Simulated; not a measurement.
# Charge state −1 of Hf_Si in Si3N4 (P6_3/m)

How does the lattice of Si3N4 (P6_3/m) respond to Hf_Si at charge −1, and which states lie at the filling edge? The model is a cell of 126 host atoms with 1 Si taken out and 1 Hf put in.

Method: plane-wave PAW DFT, PBEsol; relaxation and single points of a defect supercell at fixed charge in a uniform background.

## 1. The structure

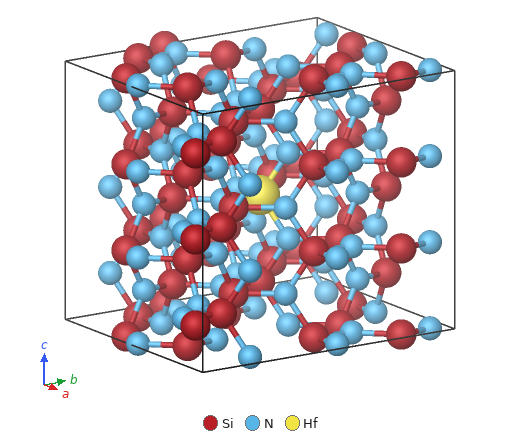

The cell as given, slightly off an axis (silicon red, nitrogen blue, hafnium yellow). Some periodic images of atoms are drawn too.

The cell holds 126 atoms: 53 Si, 72 N and 1 Hf. Its edges and angles: a = 13.206 Å, b = 13.206 Å, c = 8.731 Å, α = 90.0°, β = 90.0°, γ = 120.0°. It derives from Si3N4 (space group P6_3/m). Nearest the centre at fractional (0.353, 0.473, 0.583): Hf44 at 0.00 Å, N62 at 1.73 Å, N113 at 1.74 Å, N71 at 1.74 Å, N67 at 1.74 Å, Si86 at 2.91 Å, Si2 at 2.91 Å, Si56 at 3.00 Å. The cell carries charge −1.

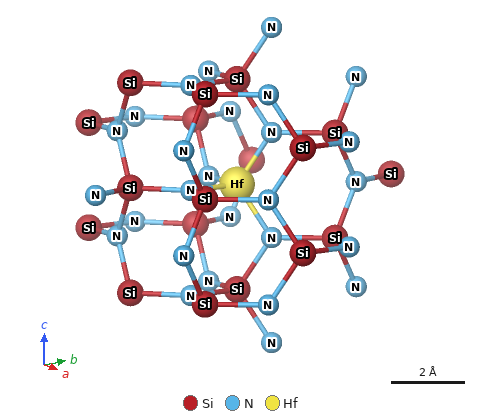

The atoms within 5 Å of the centre.

Screening for the image-charge correction: ε∞ = (4.29, 4.29, 4.37), ε0 = (8.29, 8.29, 8.25), from a response run on this crystal (DFPT, PBEsol) at that run's own cell.

The cell's shortest repeat is 8.7 Å.

Spin is on, and the cell's moment is fixed at 1 μB.

## 2. Relaxation, PBEsol

Each atom starts 0.05 Å or so off its site in a random direction: a symmetric start keeps its symmetry, and would miss off-centre moves and Jahn–Teller distortions. Forces are taken at one point at (¼, ¼, ¼). The cell holds 1 electron more than the neutral one, with a uniform background that keeps it neutral on the whole. The electron count is odd, so at least one spin is unpaired; this run locks the moment at 1 μB.

qm1_M1.relax/input.yaml reads:

```yaml
crystal:
  lattice:
    - [11.43668588, 6.60297367, 0.0]
    - [-11.43668588, 6.60297367, 0.0]
    - [0.0, 0.0, 2.91025578]
  atoms:
    - { symbol: Si, position: [0.01950046, 0.80655545, 0.75] }
    - { symbol: Si, position: [0.3528338, 0.47322211, 0.75] }
    - { symbol: Si, position: [0.68616713, 0.13988878, 0.75] }
    - { symbol: Si, position: [0.21294502, 0.01950046, 0.25] }
    - { symbol: Si, position: [0.54627835, 0.68616713, 0.25] }
    - { symbol: Si, position: [0.87961168, 0.3528338, 0.25] }
    - { symbol: Si, position: [0.13988878, 0.45372165, 0.25] }
    - { symbol: Si, position: [0.47322211, 0.12038832, 0.25] }
    - { symbol: Si, position: [0.80655545, 0.78705498, 0.25] }
    - { symbol: Si, position: [0.19344455, 0.21294502, 0.75] }
    - { symbol: Si, position: [0.52677789, 0.87961168, 0.75] }
    - { symbol: Si, position: [0.86011122, 0.54627835, 0.75] }
    - { symbol: Si, position: [0.12038832, 0.6471662, 0.75] }
    - { symbol: Si, position: [0.45372165, 0.31383287, 0.75] }
    - { symbol: Si, position: [0.78705498, 0.98049954, 0.75] }
    - { symbol: Si, position: [0.31383287, 0.86011122, 0.25] }
    - { symbol: Si, position: [0.6471662, 0.52677789, 0.25] }
    - { symbol: Si, position: [0.98049954, 0.19344455, 0.25] }
    - { symbol: "N", position: [0.0, 0.66666667, 0.75] }
    - { symbol: "N", position: [0.33333333, 0.33333333, 0.75] }
    - { symbol: "N", position: [0.66666667, 0.0, 0.75] }
    - { symbol: "N", position: [0.0, 0.33333333, 0.25] }
    - { symbol: "N", position: [0.33333333, 0.0, 0.25] }
    - { symbol: "N", position: [0.66666667, 0.66666667, 0.25] }
    - { symbol: "N", position: [0.21345843, 0.45653274, 0.75] }
    - { symbol: "N", position: [0.54679176, 0.12319941, 0.75] }
    - { symbol: "N", position: [0.8801251, 0.78986608, 0.75] }
    - { symbol: "N", position: [0.09025902, 0.8801251, 0.25] }
    - { symbol: "N", position: [0.42359235, 0.54679176, 0.25] }
    - { symbol: "N", position: [0.75692569, 0.21345843, 0.25] }
    - { symbol: "N", position: [0.12319941, 0.57640765, 0.25] }
    - { symbol: "N", position: [0.45653274, 0.24307431, 0.25] }
    - { symbol: "N", position: [0.78986608, 0.90974098, 0.25] }
    - { symbol: "N", position: [0.21013392, 0.09025902, 0.75] }
    - { symbol: "N", position: [0.54346726, 0.75692569, 0.75] }
    - { symbol: "N", position: [0.87680059, 0.42359235, 0.75] }
    - { symbol: "N", position: [0.1198749, 0.21013392, 0.25] }
    - { symbol: "N", position: [0.45320824, 0.87680059, 0.25] }
    - { symbol: "N", position: [0.78654157, 0.54346726, 0.25] }
    - { symbol: "N", position: [0.24307431, 0.78654157, 0.75] }
    - { symbol: "N", position: [0.57640765, 0.45320824, 0.75] }
    - { symbol: "N", position: [0.90974098, 0.1198749, 0.75] }
  supercell: [1, 1, 3]
  defects: [{ substitution: { at: 43, symbol: Hf } }]
total_charge: -1
basis:
  ecutwfc: 420
  xc_grid: 2
hamiltonian:
  xc: pbesol
  pseudopotentials: { kind: paw, paw: { folder: soft_1 }, xc_functional: pbe }
kpoints:
  mp_grid: { grid: [1, 1, 1], shift: [0.25, 0.25, 0.25] }
magnetization:
  spin_polarized: true
  initial_magnetization: 1
  spin_locking: { lock_magnetization: hard }
scf:
  occupations: { method: fixed }
  max_iter: 60
output:
  forces: true
  charged_corrections: { epsilon: [4.29, 4.29, 4.37], static_epsilon: [8.29, 8.29, 8.25] }
relax:
  f_tol: 0.02
  max_steps: 80
  random_displacement: { amplitude: 0.05, seed: 5679 }
checkpoint:
  write: "../qm1_M1.relax.run"
  compress: false
  write_wavefunctions: true
  write_every: 100000
```

Launch:

```bash
$ dft run input.yaml --threads 4 --pin off --max-ram 15073MiB --backend cpu --events-out ev --progress --plain --runs-dir out
```

Numbers of over 12 decimals in the logs are rounded to 6 here.

The program printed:

```text
[... repeated set-up lines and file paths are left out, and long positions are rounded to six places ...]
Engine: dft, aarch64-unknown-linux-gnu
Pseudopotentials: kind: paw
Pseudopotential: Si, paw, valence charge 4, recommended cutoff 420 eV (normal), soft_1/Si.paw
Pseudopotential: N, paw, valence charge 5, recommended cutoff 420 eV (normal), soft_1/N.paw
Pseudopotential: Hf, paw, valence charge 26, recommended cutoff 420 eV (normal), soft_1/Hf.paw
Functional definition: PBEsol
  exchange = pbesol_x
  correlation = pbesol_c
Crystal: 126 atoms, lattice volume = 1318.628 Å³
Basis set: ecut = 420 eV, 25805 PW (Γ), exchange–correlation on 180×180×120 points (8 copies of the dense FFT grid, shifted against one another)
Bands: 426, of which v1, the nominal top of the filled ones, is band 300 counted from 1 (299 counted from 0)
Symmetry: 1 space group operations
k-points: 1
Non-local potential: Si, projectors of the file, l = 0: 2, l = 1: 2, l = 2: 1
Non-local potential: N, projectors of the file, l = 0: 2, l = 1: 2, l = 2: 1
Non-local potential: Hf, projectors of the file, l = 0: 3, l = 1: 2, l = 2: 2, l = 3: 3
PAW form: soft (Blöchl's): semilocal exchange-correlation on the pseudo side does not see the compensation charge
PAW frozen core: Si, regenerated for the run's functional, and the local potential with it (the file was generated under x = pbe(κ = 0.804, μ = 0.219515), c = pbe(β = 0.066725))
PAW frozen core: N, regenerated for the run's functional, and the local potential with it (the file was generated under x = pbe(κ = 0.804, μ = 0.219515), c = pbe(β = 0.066725))
PAW frozen core: Hf, regenerated for the run's functional, and the local potential with it (the file was generated under x = pbe(κ = 0.804, μ = 0.219515), c = pbe(β = 0.066725))
PAW one-centre angular grid: Si, 110 points (default); XC on 64 Gauss nodes
PAW one-centre angular grid: N, 110 points (default); XC on 64 Gauss nodes
PAW one-centre angular grid: Hf, 590 points (default); XC on 64 Gauss nodes
Initial density: superposition of atomic densities (chi_scale 0.1, normalization cell, long waves kept (reshape's long-wave potential 0.78 eV rms))
Starting moments: Σ|m| = 1 μB on 126 of 126 sites
Initial wavefunctions: pseudopotential atomic-orbital guess
Functional: x = pbesol(κ = 0.804, μ = 0.123457), c = pbesol(β = 0.046)
SCF iter   1: F=—  HF=-76038.721313 eV  |F-HF|=—  |Δ(HF+E_count)|=         —  Δρ=7.64e-2 (↑7.64e-2 ↓7.61e-2)  dr2=4.86e2  dr2_m=6.78e-2  M=1.000 μB ∫|m|=1.012 μB  β_m=0.30  ethr=3.10e-3  ⟨swp⟩=6.0  Hψ=3358  notcnv=0  defer=248
preconditioner: auto → Resta (q_TF=auto, 2.392 Å⁻¹)  ε∞=3.7  [insulator: Δε(μ)=0.060 eV  Ē_g=15.083 eV  n_scr=294 (ndim 8)  ℏωp=24.6 eV  f_vac=0.012  ε∞_Penn≈3.7]
spin=Collinear: Resta preconditioning applied to the charge; magnetization (m = ρ↑ − ρ↓) channel mixes plain (no charge-response kernel on spin).
SCF iter   2: F=—  HF=-75945.628277 eV  |F-HF|=—  |Δ(HF+E_count)|=    9.31e1  Δρ=3.96e-2 (↑3.94e-2 ↓3.96e-2)  dr2=9.52e1  dr2_m=9.95e-2  M=1.000 μB ∫|m|=1.058 μB  β_m=0.41  ethr=3.10e-3  ⟨swp⟩=4.0  Hψ=1938  notcnv=0  defer=247
SCF iter   3: F=—  HF=-75919.840874 eV  |F-HF|=—  |Δ(HF+E_count)|=    2.58e1  Δρ=1.67e-2 (↑1.65e-2 ↓1.67e-2)  dr2=1.07e1  dr2_m=1.05e-2  M=1.000 μB ∫|m|=1.077 μB  β_m=0.45  ethr=3.10e-3  ⟨swp⟩=4.5  Hψ=1784  notcnv=0  defer=246
SCF iter   4: F=—  HF=-75917.976741 eV  |F-HF|=—  |Δ(HF+E_count)|=    1.86e0  Δρ=8.94e-3 (↑8.94e-3 ↓8.79e-3)  dr2=2.14e0  dr2_m=2.47e-2  M=1.000 μB ∫|m|=1.084 μB  β_m=0.63  ethr=1.78e-3  ⟨swp⟩=4.0  Hψ=1363  notcnv=0  defer=248
SCF iter   5: F=—  HF=-75917.879250 eV  |F-HF|=—  |Δ(HF+E_count)|=   9.75e-2  Δρ=1.84e-3 (↑1.74e-3 ↓1.84e-3)  dr2=3.43e-1  dr2_m=1.38e-3  M=1.000 μB ∫|m|=1.098 μB  β_m=0.58  ethr=3.57e-4  ⟨swp⟩=4.0  Hψ=1355  notcnv=0  defer=248
SCF iter   6: F=—  HF=-75917.825637 eV  |F-HF|=—  |Δ(HF+E_count)|=   5.36e-2  Δρ=1.12e-3 (↑9.50e-4 ↓1.12e-3)  dr2=8.80e-2  dr2_m=3.84e-4  M=1.000 μB ∫|m|=1.098 μB  β_m=0.66  ethr=5.73e-5  ⟨swp⟩=4.0  Hψ=1347  notcnv=0  defer=249
SCF iter   7: F=—  HF=-75917.825177 eV  |F-HF|=—  |Δ(HF+E_count)|=   4.60e-4  Δρ=3.70e-4 (↑3.23e-4 ↓3.70e-4)  dr2=8.73e-3  dr2_m=1.37e-4  M=1.000 μB ∫|m|=1.098 μB  β_m=0.78  ethr=1.47e-5  ⟨swp⟩=4.0  Hψ=1352  notcnv=0  defer=249
SCF iter   8: F=—  HF=-75917.831092 eV  |F-HF|=—  |Δ(HF+E_count)|=   5.92e-3  Δρ=1.90e-4 (↑1.90e-4 ↓1.42e-4)  dr2=3.03e-3  dr2_m=6.09e-5  M=1.000 μB ∫|m|=1.099 μB  β_m=0.87  ethr=1.46e-6  ⟨swp⟩=2.5  Hψ=1456  notcnv=0  defer=249
SCF iter   9: F=—  HF=-75917.832820 eV  |F-HF|=—  |Δ(HF+E_count)|=   1.73e-3  Δρ=9.26e-5 (↑9.26e-5 ↓8.03e-5)  dr2=6.63e-4  dr2_m=3.87e-6  M=1.000 μB ∫|m|=1.099 μB  β_m=0.84  ethr=5.06e-7  ⟨swp⟩=3.0  Hψ=1212  notcnv=0  defer=249
SCF iter  10: F=—  HF=-75917.833125 eV  |F-HF|=—  |Δ(HF+E_count)|=   3.05e-4  Δρ=3.48e-5 (↑3.48e-5 ↓3.43e-5)  dr2=7.20e-5  dr2_m=3.11e-7  M=1.000 μB ∫|m|=1.099 μB  β_m=0.82  ethr=1.11e-7  ⟨swp⟩=2.5  Hψ=1196  notcnv=0  defer=249
SCF iter  11: F=—  HF=-75917.833180 eV  |F-HF|=—  |Δ(HF+E_count)|=   5.53e-5  Δρ=1.35e-5 (↑1.35e-5 ↓1.25e-5)  dr2=1.21e-5  dr2_m=1.29e-7  M=1.000 μB ∫|m|=1.099 μB  β_m=0.85  ethr=1.20e-8  ⟨swp⟩=2.0  Hψ=1199  notcnv=0  defer=249
SCF iter  12: F=-75917.833188 eV  HF=-75917.833189 eV  |F-HF|=1.33e-6  |Δ(HF+E_count)|=   9.24e-6  Δρ=9.70e-6 (↑9.70e-6 ↓9.24e-6)  dr2=4.81e-6  dr2_m=2.46e-8  M=1.000 μB ∫|m|=1.099 μB  ethr=1.67e-9  ⟨swp⟩=4.5  Hψ=2464  notcnv=0
SCF 1 converged in 12 iterations: F = -75917.833188 eV  dr2 = 4.81e-6
  greatest PAW one-centre occupation: 0.998 electrons in one spin orbital (limit 2), on the Hf atom at site 43 (counted from 0), in its partial waves of l = 0
relax step   1: F+E_penalty+E_count = -75917.83318797 eV  Δ(F+E_penalty+E_count) = +0.000e0 eV  max|allowed force component| = 1.318e1 eV/Å  Δτ_max = 0.0000 Å  (12 SCF iters, dr2 threshold 1.00e-5 eV, accepted)
[... the SCF cycles and remarks between the steps are left out from here to the last step ...]
relax step   2: F+E_penalty+E_count = -75926.05086689 eV  Δ(F+E_penalty+E_count) = -8.218e0 eV  max|allowed force component| = 3.905e0 eV/Å  Δτ_max = 0.1996 Å  (7 SCF iters, dr2 threshold 1.00e-4 eV, accepted)
relax step   3: F+E_penalty+E_count = -75928.51079746 eV  Δ(F+E_penalty+E_count) = -2.460e0 eV  max|allowed force component| = 9.761e-1 eV/Å  Δτ_max = 0.1495 Å  (8 SCF iters, dr2 threshold 1.00e-4 eV, accepted)
relax step   4: F+E_penalty+E_count = -75928.70767381 eV  Δ(F+E_penalty+E_count) = -1.969e-1 eV  max|allowed force component| = 7.633e-1 eV/Å  Δτ_max = 0.2000 Å  (7 SCF iters, dr2 threshold 5.96e-5 eV, accepted)
relax step   5: F+E_penalty+E_count = -75928.86435176 eV  Δ(F+E_penalty+E_count) = -1.567e-1 eV  max|allowed force component| = 5.555e-1 eV/Å  Δτ_max = 0.0519 Å  (6 SCF iters, dr2 threshold 3.64e-5 eV, accepted)
relax step   6: F+E_penalty+E_count = -75928.88926680 eV  Δ(F+E_penalty+E_count) = -2.492e-2 eV  max|allowed force component| = 5.997e-1 eV/Å  Δτ_max = 0.0841 Å  (6 SCF iters, dr2 threshold 1.00e-4 eV, accepted)
relax step   7: F+E_penalty+E_count = -75928.87258438 eV  Δ(F+E_penalty+E_count) = +1.668e-2 eV  max|allowed force component| = 6.063e-1 eV/Å  Δτ_max = 0.0887 Å  (6 SCF iters, dr2 threshold 1.00e-4 eV, rejected (line search))
relax step   8: F+E_penalty+E_count = -75928.92106559 eV  Δ(F+E_penalty+E_count) = -3.180e-2 eV  max|allowed force component| = 1.086e-1 eV/Å  Δτ_max = 0.0443 Å  (8 SCF iters, accepted)
relax step   9: F+E_penalty+E_count = -75928.92518367 eV  Δ(F+E_penalty+E_count) = -4.118e-3 eV  max|allowed force component| = 6.553e-2 eV/Å  Δτ_max = 0.0144 Å  (6 SCF iters, dr2 threshold 7.37e-7 eV, accepted)
SCF iter   1: F=—  HF=-75928.926274 eV  |F-HF|=—  |Δ(HF+E_count)|=         —  Δρ=1.11e-4 (↑1.10e-4 ↓1.11e-4)  dr2=5.62e-4  dr2_m=1.69e-6  M=1.000 μB ∫|m|=1.058 μB  β_m=0.30  ethr=1.71e-6  ⟨swp⟩=4.5  Hψ=1494  notcnv=0  defer=249
SCF iter   2: F=—  HF=-75928.926165 eV  |F-HF|=—  |Δ(HF+E_count)|=   1.09e-4  Δρ=7.43e-5 (↑7.33e-5 ↓7.43e-5)  dr2=2.44e-4  dr2_m=8.49e-7  M=1.000 μB ∫|m|=1.058 μB  β_m=0.57  ethr=9.37e-8  ⟨swp⟩=2.0  Hψ=1170  notcnv=0  defer=246
SCF iter   3: F=—  HF=-75928.926081 eV  |F-HF|=—  |Δ(HF+E_count)|=   8.37e-5  Δρ=1.58e-5 (↑1.58e-5 ↓1.57e-5)  dr2=8.02e-6  dr2_m=4.06e-8  M=1.000 μB ∫|m|=1.058 μB  β_m=0.65  ethr=4.08e-8  ⟨swp⟩=2.0  Hψ=1209  notcnv=0  defer=245
SCF iter   4: F=—  HF=-75928.925631 eV  |F-HF|=—  |Δ(HF+E_count)|=   4.50e-4  Δρ=6.00e-6 (↑6.00e-6 ↓5.74e-6)  dr2=1.40e-6  dr2_m=5.50e-9  M=1.000 μB ∫|m|=1.058 μB  β_m=0.66  ethr=1.34e-9  ⟨swp⟩=2.0  Hψ=1206  notcnv=0  defer=245
SCF iter   5: F=—  HF=-75928.925630 eV  |F-HF|=—  |Δ(HF+E_count)|=   1.90e-7  Δρ=1.45e-6 (↑1.45e-6 ↓1.39e-6)  dr2=1.24e-7  dr2_m=6.81e-10  M=1.000 μB ∫|m|=1.058 μB  β_m=0.64  ethr=2.34e-10  ⟨swp⟩=2.0  Hψ=1206  notcnv=0  defer=245
SCF iter   6: F=-75928.925630 eV  HF=-75928.925630 eV  |F-HF|=1.02e-8  |Δ(HF+E_count)|=   1.21e-8  Δρ=7.59e-7 (↑7.59e-7 ↓7.54e-7)  dr2=2.90e-8  dr2_m=7.07e-11  M=1.000 μB ∫|m|=1.058 μB  ethr=1.67e-11  ⟨swp⟩=4.0  Hψ=2290  notcnv=0
SCF 10 converged in 6 iterations: F = -75928.925630 eV  dr2 = 2.90e-8
relax step  10: F+E_penalty+E_count = -75928.92563037 eV  Δ(F+E_penalty+E_count) = -4.467e-4 eV  max|allowed force component| = 1.555e-2 eV/Å  Δτ_max = 0.0029 Å  (6 SCF iters, accepted)
NSCF: frozen V_eff on 1 k-points
the band table was solved once a step of the walk had ended and its energy, with any forces and stress, was formed, with the checks that follow a solve (4386 applications of the Hamiltonian). They found nothing against the state; [...]
SCF converged after 6 iterations
Stability checked in part: among states of this total moment the steps that led to this state did not find it unstable. No probe was made; neither looks for a lower state of another moment (fixed_total_moment; see scf.lower_state_search)
Magnetization: 1.0000 μB (300.0000 up, 299.0000 down)
Absolute magnetization: 1.0640 μB (∫|ρ↑−ρ↓|, with the PAW one-centre terms)
Spin contamination: 0.0015 ħ² per cell (⟨S²⟩ above its minimum at these occupations)
Per-site moments (μB) at R_I (Å): [(0.000246483, 0.711999), (0.00629103, 0.682173), (7.823295418241259e-5, 0.709905), [... 123 left out ...]
Free energy (F): -75928.925630 eV
Harris-Foulkes:  -75928.925630 eV  (|F-HF|=1.02e-8)
Internal energy: -75928.925630 eV  (E = F + TS)
E sigma→0 (E₀):  -75928.925630 eV
Fermi energy:    11.703855 (↑ 11.703855, ↓ 8.137101) eV
--- Per-component energies (eV) ---
  E_band       = 383.340469
  E_kinetic    = 12359.692806
  E_local      = -28631.281713  (includes V_loc(G=0)·N_el)
  E_nonlocal   = 3727.502978
  E_hartree    = 11479.383492
  E_xc         = -7600.653925
  E_vxc        = -8361.580231  (∫ρ·V_xc dr)
  E_paw        = -42880.703138  (= ΣΔE_a)
  E_vpaw       = -1669.814973  (= ΣTr[D̂ρ^β])
  E_aug_tail   = 0.064874  (compensation charges beyond the density's cutoff)
  E_ewald      = -24387.877893
  E_core_change = 4.946888  (= ΣΔE_core)
  E_smearing   = -0.000000  (= −TS)
  E_closure    = -0.000000  (closes the sum)
  E_deformation_potential = -16.520236  (in the stress; not in F)
  Σ components = -75928.925630   (vs F -75928.925630, Δ=0.00e0)
--- Forces (eV/Å), atoms counted from 1 ---
  atom   1  Si    -0.00193794    -0.00086103     0.00057448
  atom   2  Si     0.00218321     0.00389282    -0.00830966
  [... 41 atoms left out ...]
  atom  44  Hf     0.00844816    -0.01510550     0.00185223
  [... 2 atoms left out ...]
  atom  47  Si     0.00061310    -0.00284905    -0.00562989
  [... 4 atoms left out ...]
  atom  52  Si    -0.00935947     0.01479467    -0.00145351
  [... 3 atoms left out ...]
  atom  56  Si    -0.01555447    -0.00124150    -0.00063077
  [... 5 atoms left out ...]
  atom  62  N      0.00871332     0.00540830    -0.00277361
  [... 4 atoms left out ...]
  atom  67  N     -0.00534105    -0.00290246     0.00003807
  [... 3 atoms left out ...]
  atom  71  N     -0.00555054    -0.00473351     0.00515320
  [... 14 atoms left out ...]
  atom  86  Si     0.00586037     0.00329454     0.00886100
  [... 26 atoms left out ...]
  atom 113  N     -0.00820227     0.00213151    -0.00239611
  [... 13 atoms left out ...]
  max |Σ_I F_I| component: 1.39e-4 eV/Å
--- Charged-cell corrections in eV (Makov–Payne, q = -1.000 e, ε = [8.290, 8.290, 8.250]) ---
  F (periodic)     = -75928.925630  (uncorrected; the corrections below are reported, never added to it)
  E_corr1          = +0.218289  (monopole, q²α_M/2ε̄L, of the cell on which ε is isotropic)
  F Makov-Payne    = -75928.707341  (F + E_corr1; no measured alignment; for a localised charge, not one spread in a band: unchecked)
  no potential alignment in this run, which stands beside a crystal: run the host's input off dft write-host-input, and read the two finished runs by dft place-levels (neither reads a slab, a wire or a sheet, whose cell leaves a vacuum)
--- Band table (eV) ---
  k-point 0 ↑: bands = ["-51.3056", "-20.4248", "-20.3186", "-20.2214", [... 418 left out ...] "17.3034", "17.3499", "17.3732", "17.3837"]
  k-point 0 ↓: bands = ["-51.1813", "-20.3017", "-20.1987", "-19.9211", [... 418 left out ...] "17.3186", "17.3592", "17.3827", "17.3970"]
--- Relaxed structure (10 steps of the walk, 9 accepted, 0 SCFs on fresh bases) ---
  F+E_penalty+E_count = -75928.92563037 eV   max|allowed force component| = 1.555e-2 eV/Å
  atoms:
    - { symbol: Si, position: [0.018935, 0.805067, 0.248758] }
    - { symbol: Si, position: [0.350170, 0.474036, 0.241977] }
    [... 41 atoms left out ...]
    - { symbol: Hf, position: [0.377789, 0.480073, 0.583174] }
    [... 2 atoms left out ...]
    - { symbol: Si, position: [0.550517, 0.689939, 0.417566] }
    [... 4 atoms left out ...]
    - { symbol: Si, position: [0.187905, 0.202842, 0.583320] }
    [... 3 atoms left out ...]
    - { symbol: Si, position: [0.453813, 0.306048, 0.583251] }
    [... 5 atoms left out ...]
    - { symbol: N, position: [0.328496, 0.308610, 0.583447] }
    [... 4 atoms left out ...]
    - { symbol: N, position: [0.209687, 0.457802, 0.583232] }
    [... 3 atoms left out ...]
    - { symbol: N, position: [0.432146, 0.559005, 0.383122] }
    [... 14 atoms left out ...]
    - { symbol: Si, position: [0.350167, 0.474029, 0.924507] }
    [... 26 atoms left out ...]
    - { symbol: N, position: [0.432163, 0.558885, 0.783300] }
    [... 13 atoms left out ...]
```

Elapsed: 11 min, on 4 threads of Arm Neoverse V1, shared host; peak memory 5.8 GiB; 44 min of CPU time.

[end of part 1 of 2]

[Logs are printed without paths, hosts, clocks, repeated set-up lines and the standing remarks that a program may print on its own settings, such as how far it seeks lower states.]

[Hosts, paths, dates, database ids (printed as entryN), source tags and the programs' standing remarks are cut or masked in the printed files.]

[A defect's name tells the site on which it was built; relaxed atoms can leave that site.]

[For some hosts the program warned that the k-mesh of the response run may be too coarse for force constants and the static dielectric constant; such warnings are not shown here.]
